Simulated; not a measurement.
# IrO2 (P4_2/mnm): a Bloch–Grüneisen fit of the computed resistivity

Aim: condense the phonon-limited resistivity of IrO2 (P4_2/mnm) into a transport Debye temperature and an amplitude, and test the fit on a temperature held back.

The resistivities were computed with an electronic-structure code (DFT PBE, scalar-relativistic, plane waves, PAW; PAW set soft_1) from the linearised Boltzmann equation with harmonic phonons, on q 3×3×4, k 9×9×12, scattering 12×12×16; the fit below is done by hand on them.

## (1) What is given

The structure is tetragonal, space group P4_2/mnm (No. 136). Conventional cell: a = 4.529 Å, b = 4.529 Å, c = 3.180 Å, α = 90.00°, β = 90.00°, γ = 90.00°. Ir on site a has 6 O at 1.98 to 2.01 Å as nearest neighbours. Around O on site f lie 3 Ir at 1.98 to 2.01 Å.

This is the relaxed cell of the run, from steps not shown here.

The mean resistivity of the three axes from 50 to 800 K, with one row held back; the colder rows stay outside the fit and test it at the end:

| T (K) | ρ (μΩ cm) |
| --- | --- |
| 50 | 0.1151 |
| 80 | 0.5156 |
| 100 | 0.9276 |
| 150 | 2.368 |
| 200 | 4.375 |
| 273 | 8.105 |
| 300 | 9.627 |
| 400 | ? |
| 500 | 21.46 |
| 600 | 27.35 |
| 800 | 39.09 |

No spin–orbit coupling, which matters for Ir.

## (2) The fit

Bloch and Grüneisen's form is ρ(T) = A (T/Θ)⁵ J₅(Θ/T), with J₅(z) the integral of x⁵/((eˣ − 1)(1 − e⁻ˣ)) from 0 to z. It goes as T⁵ far below Θ and as A T/(4Θ) far above. For a trial Θ the best A is the geometric mean of ρ/[(T/Θ)⁵ J₅] over the rows, and the scatter of that ratio measures the fit:

| Θ (K) | A (μΩ cm) | scatter (%) |
| --- | --- | --- |
| 306 | 31.18 | 52.0 |
| 408 | 50.64 | 31.9 |
| 460 | 63.52 | 24.6 |
| 510 | 78.16 | 21.8 |
| 560 | 95.34 | 24.2 |
| 638 | 128.0 | 34.2 |
| 764 | 199.0 | 54.1 |

The scatter is least at Θ = 510 K, with A = 78.16 μΩ cm (21.8 % r.m.s.).

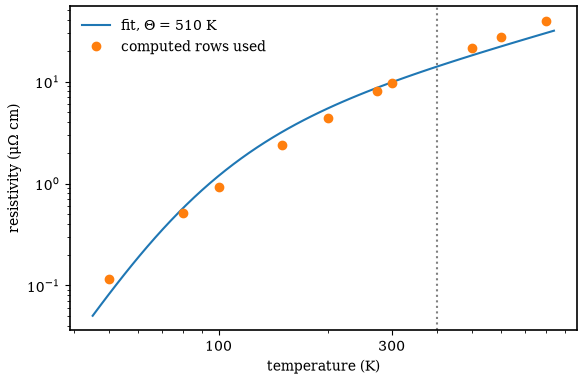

The fit through the rows used; the dotted line marks the temperature held back.

## (3) Prediction and check

At T = 400 K, Θ/T = 1.275, J₅ = 0.6045 and (T/Θ)⁵ = 0.2968, so the fit gives 14.02 μΩ cm. The computed value is 15.52 μΩ cm: the fit is off by -9.63 %. Outside its range, at 20 K, it gives 9.0e-4 against 0.00232 μΩ cm computed, 0.39 times that. Among the rows used, the largest miss is +35.9 %, at 150 K.

## (4) What the two numbers mean

Θ = 510 K is 0.95 times ħω_log/k_B (534 K) and 0.48 of the highest phonon frequency (1053 K). The high-temperature slope of the fit, A/(4Θ), is 0.0383 μΩ cm/K. The same slope from the run's transport coupling and plasma energy, 2π k_B λ_tr/(ħ ε₀ ω_p²) with λ_tr = 0.173, 0.173, 0.165 (xx, yy, zz) and ħω_p = 4.07, 4.07, 3.09 (xx, yy, zz) eV, is 0.0512 μΩ cm/K in the mean of the axes, +33.6 % from it. For comparison, the computed rows rise by 0.0587 μΩ cm/K between the two hottest.

## (5) What came out

```json
{"Θ": "510 K", "A": "78.16 μΩ cm", "scatter of the fit": "21.8 %", "held-back row at 400 K, fit against computed": "14.02 against 15.52 μΩ cm"}
```

**Reading.** Two numbers, Θ = 510 K and A = 78.2 μΩ cm, hold the computed ρ(T) from 50 to 800 K within 21.76 % r.m.s. and predict the held-back row within 9.63 %. At 20 K, outside the rows fitted, it gives 0.39 times the computed value. The misses are not random: the largest is +35.9 %, at 150 K. So large a scatter means that the form does not describe this metal. By the run's own test the resistivity at 300 K moves by 8 % between its two finest scattering meshes, in the component that moves most. The mean hides an anisotropy: at 300 K the components are 7.94, 7.94, 13 (xx, yy, zz) μΩ cm. Spin–orbit coupling is left out. The fit describes the calculation: impurities, thermal expansion, changes of phase and anharmonicity are in neither.

Run time: 1.7 min on 1 × NVIDIA GB200 (shared by up to 2 runs) with 16 threads of Arm Neoverse V2, shared host (DFPT phonons and electron-phonon coupling, PBE, IrO2, 6 atoms, k-mesh 9×9×12, cutoff 420 eV, q-mesh 3×3×4, dense mesh 12×12×16).

[Logs are printed without paths, hosts, clocks, repeated set-up lines and the standing remarks that a program may print on its own settings, such as how far it seeks lower states.]

[Hosts, paths, dates, database ids (printed as entryN), source tags and the programs' standing remarks are cut or masked in the printed files.]
